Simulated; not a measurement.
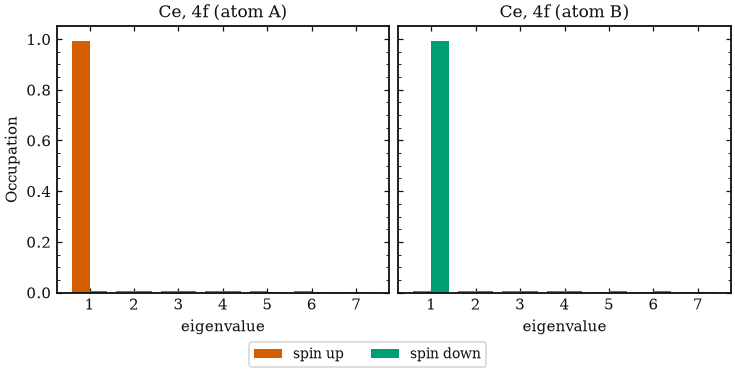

Eigenvalues of the local occupation matrix of the f shell, one panel for each unlike atom (Löwdin-orthogonalised atomic projectors).

System: CeCuSn, space group P6_3mc, 6 atoms in the cell, CeCuSn type.

```xyz
6
Lattice="4.6385 0.0000 0.0000 -2.3192 4.0170 0.0000 0.0000 0.0000 7.8424" Properties=species:S:1:pos:R:3 pbc="T T T"
Ce    0.0000    0.0000    7.7847
Ce    0.0000    0.0000    3.8635
Cu    0.0000    2.6780    2.2637
Cu    2.3192    1.3390    6.1849
Sn    2.3192    1.3390    1.7752
Sn    0.0000    2.6780    5.6964
```

Computed with an electronic-structure code: DFT PBE+U, scalar-relativistic, plane waves, PAW, Ueff = 5 eV on Ce f, spin-polarised, 4×4×2 k mesh, 420 eV cutoff.

How many states of the shell are filled, counting eigenvalues over 0.6?

Counting eigenvalues over 0.6 as filled, Ce (atom A) has 1 filled f state (f¹), 1 up and 0 down; the eigenvalues sum to 1.1; Ce (atom B) has 1 filled f state (f¹), 0 up and 1 down; the eigenvalues sum to 1.1.

The run may have settled in a state above the lowest, so this need not be the ground state. The k mesh is coarse for this system.

Time and hardware: the PBE+U single point behind this (6 atoms in its input) needed 16 s on 4 threads of Arm Neoverse V2, with a peak memory of 0.68 GiB. The command was `dft run input.yaml --threads 4 --pin off --max-ram 7168MiB --backend cpu --events-out ev --progress --plain --runs-dir out`. The host was shared, and the program was a development build.
